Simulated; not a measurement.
**Geometry relaxation of C4H9Cl3Ge**

C4H9Cl3Ge, SMILES C[C](C)(C)[Ge]([Cl])([Cl])[Cl], computed with RKS PBE0-D4/def2-TZVP.

The geometry: PBE-D4/def2-SVP start. Figures and captions count atoms from 1; the log counts them from 0 in places.

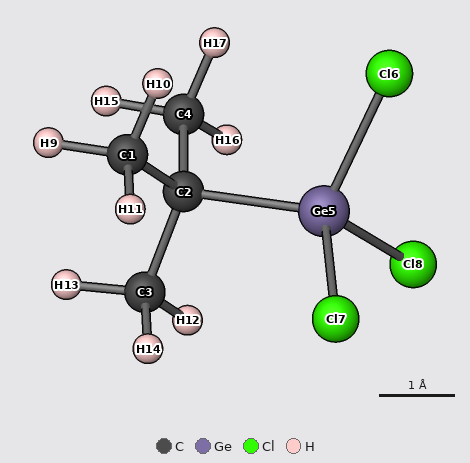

**Figure 1.** The structure as given in the input (ball-and-stick view, seen at a tilt; atoms are numbered from 1 in the order of the input). Sticks mark near contacts. Bond lengths as drawn: Cl–Ge 2.18 Å, C–C 1.53 Å, C–Ge 1.99 Å and C–H 1.11 Å.

## Results in brief

- outcome: converged
- total energy: −98364.0898 eV
- mean-field energy: −98363.5571 eV
- dispersion energy: −0.5326 eV
- SCF solution under orbital rotations: stable
- largest force (length of the vector) at the end: 0.003 eV/Å
- dipole moment: 3.25 D
- hardware: 4 CPU threads and a GPU, shared host
- wall time: 12 s (CPU time 20 s)
- peak memory: 1.1 GiB

## The input
```yaml
crystal:
  periodic: [false, false, false]
  atoms:
    - {symbol: C, position_ang: [1.405538, 0.774557, 0.161545]}
    - {symbol: C, position_ang: [0.128602, -0.076615, 0.167037]}
    - {symbol: C, position_ang: [0.423377, -1.550760, -0.141421]}
    - {symbol: C, position_ang: [-0.661065, 0.086874, 1.472734]}
    - {symbol: Ge, position_ang: [-1.030270, 0.605273, -1.302984]}
    - {symbol: Cl, position_ang: [-1.542636, 2.697152, -0.995339]}
    - {symbol: Cl, position_ang: [-0.032936, 0.446439, -3.229954]}
    - {symbol: Cl, position_ang: [-2.889068, -0.518391, -1.426941]}
    - {symbol: H, position_ang: [2.084059, 0.427231, 0.970693]}
    - {symbol: H, position_ang: [1.185809, 1.846343, 0.340658]}
    - {symbol: H, position_ang: [1.952184, 0.689284, -0.799173]}
    - {symbol: H, position_ang: [-0.504608, -2.156076, -0.180337]}
    - {symbol: H, position_ang: [1.070871, -1.972674, 0.657662]}
    - {symbol: H, position_ang: [0.955388, -1.670400, -1.106698]}
    - {symbol: H, position_ang: [-0.048250, -0.282818, 2.323352]}
    - {symbol: H, position_ang: [-1.605127, -0.494160, 1.457762]}
    - {symbol: H, position_ang: [-0.911168, 1.148441, 1.671604]}
basis:
  gaussian: {orbitals: def2-TZVP}
hamiltonian: {xc: pbe0, dispersion: d4}
relax: {f_tol: 0.005, max_steps: 150}
```

Command:
```bash
dft run in.yaml --threads 4 --pin off --events-out ev --progress --plain --max-ram 66560MiB --backend cuda --devices 0, --max-vram 37GiB
```

## Log
```
Functional definition: PBE0
  name "PBE0"
  cite "Adamo & Barone, J. Chem. Phys. 110, 6158 (1999) doi:10.1063/1.478522"
  cite "Perdew, Burke & Ernzerhof, Phys. Rev. Lett. 77, 3865 (1996) doi:10.1103/PhysRevLett.77.3865"
  parent pbe
  parameter a = 0.25
  parameter kappa = 0.804
  parameter beta = 0.06672455060314922
  exchange = (1 - a)*pbe_x(kappa = kappa, mu = beta*pi^2/3) + a*exact_x
  correlation = pbe_c(beta = beta)
2321 factors; their error is unknown
mean field evaluation 1: about -98350.8805 eV, gradient 7.3e1 eV
mean field evaluation 2: about -98338.3842 eV, gradient 1.0e2 eV
mean field evaluation 4: about -98363.0562 eV, gradient 5.8e0 eV
mean field evaluation 8: about -98363.1298 eV, gradient 2.0e-1 eV
mean field evaluation 16: about -98363.4818 eV, gradient 9.5e-4 eV
mean field -98363.48179573 eV, -3614.7912828303 hartree, gradient 2.0e-5 eV, S^2 0.000000; 0 other end points of the search recorded, 0 dependent functions left out
the calculation of the forces begins
reference -98363.48183483 eV, -3614.7912842672 hartree; 58, 58 occupied and 279, 279 virtual orbitals, 2321 factors
relax step   1: F+E_penalty+E_count = -98364.00892203 eV  Δ(F+E_penalty+E_count) = +0.000e0 eV  max|allowed force component| = 5.145e-1 eV/Å  Δτ_max = 0.0000 Å  (31 SCF iters, accepted)
these checks for a lower state are left out or cut short: starts, cluster_reference, orbital_swaps, neighbouring_geometries, increment
2321 factors; their error is unknown
mean field -98363.55402620 eV, -3614.7939372511 hartree, gradient 1.4e-5 eV, S^2 0.000000; 0 other end points of the search recorded, 0 dependent functions left out
the calculation of the forces begins
reference -98363.55406502 eV, -3614.7939386780 hartree; 58, 58 occupied and 279, 279 virtual orbitals, 2321 factors
relax step   2: F+E_penalty+E_count = -98364.08456468 eV  Δ(F+E_penalty+E_count) = -7.564e-2 eV  max|allowed force component| = 1.421e-1 eV/Å  Δτ_max = 0.0438 Å  (32 SCF iters, accepted)
these checks for a lower state are left out or cut short: starts, cluster_reference, orbital_swaps, neighbouring_geometries, increment
2321 factors; their error is unknown
mean field evaluation 32: about -98363.5565 eV, gradient 7.0e-3 eV
mean field -98363.55646125 eV, -3614.7940267378 hartree, gradient 1.3e-5 eV, S^2 0.000000; 0 other end points of the search recorded, 0 dependent functions left out
the calculation of the forces begins
reference -98363.55649996 eV, -3614.7940281603 hartree; 58, 58 occupied and 279, 279 virtual orbitals, 2321 factors
relax step   3: F+E_penalty+E_count = -98364.08950725 eV  Δ(F+E_penalty+E_count) = -4.943e-3 eV  max|allowed force component| = 4.566e-2 eV/Å  Δτ_max = 0.0218 Å  (33 SCF iters, accepted)
these checks for a lower state are left out or cut short: starts, cluster_reference, orbital_swaps, neighbouring_geometries, increment
2321 factors; their error is unknown
mean field -98363.55713728 eV, -3614.7940515812 hartree, gradient 1.3e-5 eV, S^2 0.000000; 0 other end points of the search recorded, 0 dependent functions left out
the calculation of the forces begins
reference -98363.55717600 eV, -3614.7940530043 hartree; 58, 58 occupied and 279, 279 virtual orbitals, 2321 factors
relax step   4: F+E_penalty+E_count = -98364.08969788 eV  Δ(F+E_penalty+E_count) = -1.906e-4 eV  max|allowed force component| = 9.541e-3 eV/Å  Δτ_max = 0.0058 Å  (33 SCF iters, accepted)
these checks for a lower state are left out or cut short: starts, cluster_reference, orbital_swaps, neighbouring_geometries, increment
2321 factors; their error is unknown
mean field -98363.55710677 eV, -3614.7940504601 hartree, gradient 1.3e-5 eV, S^2 0.000000; 0 other end points of the search recorded, 0 dependent functions left out
the calculation of the forces begins
reference -98363.55714549 eV, -3614.7940518831 hartree; 58, 58 occupied and 279, 279 virtual orbitals, 2321 factors
relax step   5: F+E_penalty+E_count = -98364.08971447 eV  Δ(F+E_penalty+E_count) = -1.659e-5 eV  max|allowed force component| = 1.973e-3 eV/Å  Δτ_max = 0.0009 Å  (33 SCF iters, accepted)
2321 factors; their error is unknown
mean field evaluation 64: about -98363.2055 eV, gradient 2.2e-2 eV
```

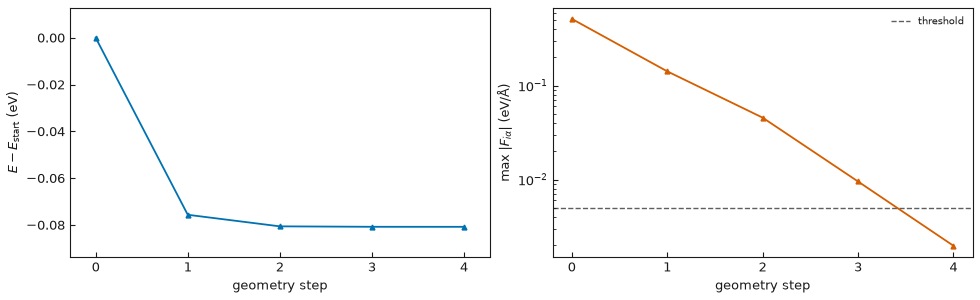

**Figure 2.** Progress of the relaxation, step by step (the first geometry is step 0 here and step 1 in the log).

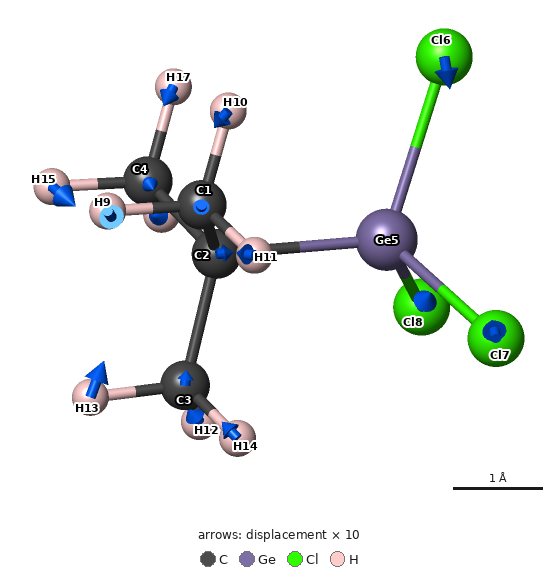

**Figure 3.** The starting structure with the displacements as blue arrows, magnified 10 times (ball-and-stick view, seen at a tilt). The two geometries are laid on each other by the best rigid fit. The largest moves after the best rigid fit, 0.045 Å, are those of H9, H13 and H15. Largest moves by element: H 0.045 Å, Cl 0.038 Å, C 0.020 Å, Ge 0.003 Å. Among the contacts that change: Ge5–Cl6 2.176 → 2.143 Å, C2–Ge5 1.992 → 1.969 Å, C1–H9 1.112 → 1.095 Å, C1–H10 1.109 → 1.092 Å. After 4 geometry steps the energy has fallen by 0.081 eV. Largest force component: 0.51 eV/Å at the start, 0.002 eV/Å at the end. (Atoms are counted from 1 in the order of the input.)

```
mean field -98363.55710677 eV, -3614.7940504601 hartree, gradient 1.3e-5 eV, S^2 0.000000; 1 other end points of the search recorded, 0 dependent functions left out
the calculation of the forces begins
reference -98363.55714549 eV, -3614.7940518831 hartree; 58, 58 occupied and 279, 279 virtual orbitals, 2321 factors
Total energy: -98364.08975319 eV, -3614.8136248551 hartree
Atom 0 at     1.392219     0.763735     0.164075 Å, force     0.000092     0.000509    -0.000242 eV/Å
Atom 1 at     0.116830    -0.069491     0.151978 Å, force    -0.001014     0.000741    -0.001430 eV/Å
Atom 2 at     0.421764    -1.534097    -0.135991 Å, force    -0.000084    -0.000265    -0.000532 eV/Å
Atom 3 at    -0.650299     0.083803     1.459274 Å, force    -0.000621     0.000071     0.000098 eV/Å
Atom 4 at    -1.028532     0.604199    -1.300721 Å, force     0.001670    -0.000849     0.001973 eV/Å
Atom 5 at    -1.543277     2.665129    -1.015553 Å, force     0.000277     0.000203    -0.000276 eV/Å
Atom 6 at    -0.063038     0.454298    -3.208355 Å, force    -0.000194    -0.000386    -0.000184 eV/Å
Atom 7 at    -2.865919    -0.490843    -1.436992 Å, force    -0.000323     0.000163     0.000308 eV/Å
Atom 8 at     2.045236     0.405484     0.967237 Å, force    -0.000375    -0.000343     0.000246 eV/Å
Atom 9 at     1.186822     1.820641     0.348890 Å, force     0.000202     0.000023    -0.000072 eV/Å
Atom 10 at     1.943188     0.679055    -0.775401 Å, force     0.000085     0.000385     0.000188 eV/Å
Atom 11 at    -0.486150    -2.140766    -0.167463 Å, force     0.000295    -0.000189    -0.000294 eV/Å
Atom 12 at     1.059762    -1.929615     0.661736 Å, force     0.000074     0.000463     0.000229 eV/Å
Atom 13 at     0.954021    -1.661305    -1.081458 Å, force    -0.000074    -0.000208     0.000004 eV/Å
Atom 14 at    -0.029891    -0.285878     2.282849 Å, force     0.000376    -0.000216    -0.000329 eV/Å
Atom 15 at    -1.578306    -0.492559     1.457227 Å, force    -0.000063     0.000147     0.000126 eV/Å
Atom 16 at    -0.893730     1.127910     1.668868 Å, force    -0.000324    -0.000251     0.000186 eV/Å
Dipole moment:     0.393230    -0.231361     0.498764 e Å
```

## Trajectory as extended XYZ (Å, eV, eV/Å), 5 frames, from step=1 to step=5
```
17
Properties=species:S:1:pos:R:3:forces:R:3 step=1 energy=-98364.00892
C     1.4055    0.7746    0.1615    0.1737   0.0814   0.0351
C     0.1286   -0.0766    0.1670   -0.0731   0.0424  -0.0923
C     0.4234   -1.5508   -0.1414    0.0620  -0.1852   0.0002
C    -0.6611    0.0869    1.4727   -0.0620   0.0021   0.1842
Ge   -1.0303    0.6053   -1.3030   -0.0820   0.0477  -0.1036
Cl   -1.5426    2.6972   -0.9953    0.0975  -0.5145  -0.1216
Cl   -0.0329    0.4464   -3.2300   -0.2889   0.0598   0.4495
Cl   -2.8891   -0.5184   -1.4269    0.4415   0.3073  -0.0105
H     2.0841    0.4272    0.9707   -0.3284   0.1505  -0.3747
H     1.1858    1.8463    0.3407    0.0988  -0.5145  -0.0688
H     1.9522    0.6893   -0.7992   -0.2572   0.0231   0.4622
H    -0.5046   -2.1561   -0.1803    0.4400   0.2923   0.0358
H     1.0709   -1.9727    0.6577   -0.3033   0.2130  -0.3662
H     0.9554   -1.6704   -1.1067   -0.2400   0.0664   0.4667
H    -0.0483   -0.2828    2.3234   -0.2743   0.1689  -0.4089
H    -1.6051   -0.4942    1.4578    0.4591   0.2615   0.0059
H    -0.9112    1.1484    1.6716    0.1365  -0.5023  -0.0930
17
Properties=species:S:1:pos:R:3:forces:R:3 step=2 energy=-98364.08456
C     1.3973    0.7640    0.1669    0.0421   0.0445  -0.0161
C     0.1201   -0.0715    0.1562    0.0004  -0.0004   0.0007
C     0.4246   -1.5386   -0.1335    0.0007  -0.0562  -0.0288
C    -0.6495    0.0829    1.4650   -0.0462   0.0141   0.0406
Ge   -1.0309    0.6054   -1.3036    0.0106  -0.0049   0.0126
Cl   -1.5534    2.6694   -1.0275    0.0292  -0.0577   0.0146
Cl   -0.0729    0.4609   -3.2195   -0.0057  -0.0071   0.0658
Cl   -2.8745   -0.4849   -1.4502    0.0597   0.0154   0.0255
H     2.0565    0.4077    0.9721   -0.1026   0.0407  -0.1103
H     1.1880    1.8249    0.3508    0.0365  -0.1400  -0.0236
H     1.9473    0.6786   -0.7782   -0.0665   0.0156   0.1298
H    -0.4888   -2.1449   -0.1663    0.1268   0.0736   0.0040
H     1.0653   -1.9401    0.6654   -0.0907   0.0688  -0.1069
H     0.9573   -1.6637   -1.0841   -0.0696   0.0083   0.1286
H    -0.0300   -0.2872    2.2952   -0.0776   0.0491  -0.1261
H    -1.5816   -0.4952    1.4597    0.1231   0.0785   0.0091
H    -0.8941    1.1319    1.6719    0.0298  -0.1421  -0.0195
17
Properties=species:S:1:pos:R:3:forces:R:3 step=3 energy=-98364.08951
C     1.3923    0.7648    0.1628   -0.0031  -0.0200   0.0185
C     0.1184   -0.0705    0.1540   -0.0357   0.0215  -0.0457
C     0.4210   -1.5348   -0.1372    0.0100   0.0121   0.0219
C    -0.6517    0.0845    1.4592    0.0248  -0.0107   0.0000
Ge   -1.0267    0.6032   -1.2985    0.0069  -0.0044   0.0088
Cl   -1.5406    2.6634   -1.0115   -0.0061   0.0143  -0.0029
Cl   -0.0597    0.4530   -3.2045    0.0022   0.0008  -0.0158
Cl   -2.8627   -0.4928   -1.4336   -0.0150  -0.0045  -0.0048
H     2.0465    0.4082    0.9651    0.0133  -0.0018   0.0109
H     1.1859    1.8213    0.3470   -0.0038   0.0085   0.0021
H     1.9419    0.6800   -0.7770    0.0033  -0.0022  -0.0085
H    -0.4873   -2.1403   -0.1691   -0.0087  -0.0035   0.0003
H     1.0588   -1.9320    0.6593    0.0097  -0.0103   0.0097
H     0.9525   -1.6610   -1.0829    0.0048   0.0010  -0.0082
H    -0.0330   -0.2845    2.2838    0.0056  -0.0045   0.0156
H    -1.5796   -0.4915    1.4560   -0.0073  -0.0058  -0.0020
H    -0.8952    1.1286    1.6674   -0.0009   0.0093   0.0002
17
Properties=species:S:1:pos:R:3:forces:R:3 step=4 energy=-98364.08970
C     1.3921    0.7634    0.1643   -0.0024   0.0042  -0.0056
C     0.1164   -0.0692    0.1515    0.0076  -0.0044   0.0095
C     0.4218   -1.5338   -0.1356   -0.0037   0.0000  -0.0060
C    -0.6499    0.0837    1.4592   -0.0058   0.0027  -0.0032
Ge   -1.0291    0.6045   -1.3014    0.0044  -0.0022   0.0052
Cl   -1.5438    2.6654   -1.0158    0.0006  -0.0017  -0.0008
Cl   -0.0632    0.4546   -3.2089   -0.0014  -0.0002   0.0015
Cl   -2.8664   -0.4909   -1.4376    0.0016   0.0014   0.0003
H     2.0450    0.4050    0.9675   -0.0012  -0.0026   0.0020
H     1.1869    1.8202    0.3492    0.0006   0.0049   0.0004
H     1.9431    0.6787   -0.7750    0.0033   0.0011  -0.0035
H    -0.4859   -2.1405   -0.1670   -0.0029  -0.0039  -0.0009
H     1.0598   -1.9291    0.6621    0.0009   0.0020   0.0024
H     0.9541   -1.6611   -1.0809    0.0020  -0.0021  -0.0040
H    -0.0294   -0.2860    2.2826    0.0030  -0.0013  -0.0008
H    -1.5778   -0.4926    1.4573   -0.0045  -0.0017   0.0013
H    -0.8932    1.1277    1.6689   -0.0022   0.0038   0.0021
17
Properties=species:S:1:pos:R:3:forces:R:3 step=5 energy=-98364.08971
C     1.3922    0.7637    0.1641    0.0001   0.0005  -0.0002
C     0.1168   -0.0695    0.1520   -0.0010   0.0007  -0.0014
C     0.4218   -1.5341   -0.1360   -0.0001  -0.0003  -0.0005
C    -0.6503    0.0838    1.4593   -0.0006   0.0001   0.0001
Ge   -1.0285    0.6042   -1.3007    0.0017  -0.0008   0.0020
Cl   -1.5433    2.6651   -1.0156    0.0003   0.0002  -0.0003
Cl   -0.0630    0.4543   -3.2084   -0.0002  -0.0004  -0.0002
Cl   -2.8659   -0.4908   -1.4370   -0.0003   0.0002   0.0003
H     2.0452    0.4055    0.9672   -0.0004  -0.0003   0.0002
H     1.1868    1.8206    0.3489    0.0002   0.0000  -0.0001
H     1.9432    0.6791   -0.7754    0.0001   0.0004   0.0002
H    -0.4862   -2.1408   -0.1675    0.0003  -0.0002  -0.0003
H     1.0598   -1.9296    0.6617    0.0001   0.0005   0.0002
H     0.9540   -1.6613   -1.0815   -0.0001  -0.0002   0.0000
H    -0.0299   -0.2859    2.2828    0.0004  -0.0002  -0.0003
H    -1.5783   -0.4926    1.4572   -0.0001   0.0001   0.0001
H    -0.8937    1.1279    1.6689   -0.0003  -0.0003   0.0002
```

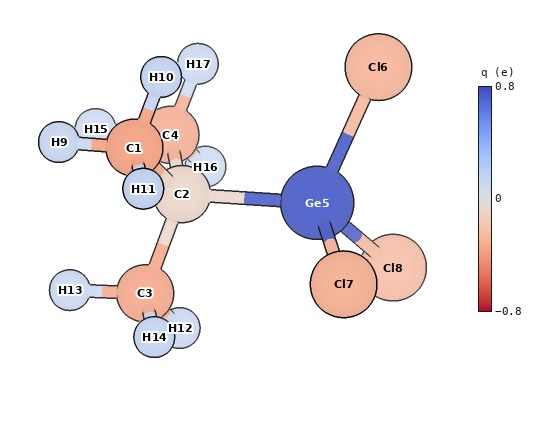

**Figure 4.** Mulliken charges, as the colour of each atom (ball-and-stick view, seen at a tilt; atoms are numbered from 1 in the order of the input; Mulliken charges depend strongly on the basis). By element: C −0.36 to −0.09, Ge +0.76, Cl −0.28 and H +0.13 to +0.14 e.

Hardware used: one NVIDIA H100 GPU, with 4 threads of AMD EPYC 7R13. The machine and GPU were shared, and the program was a development build.
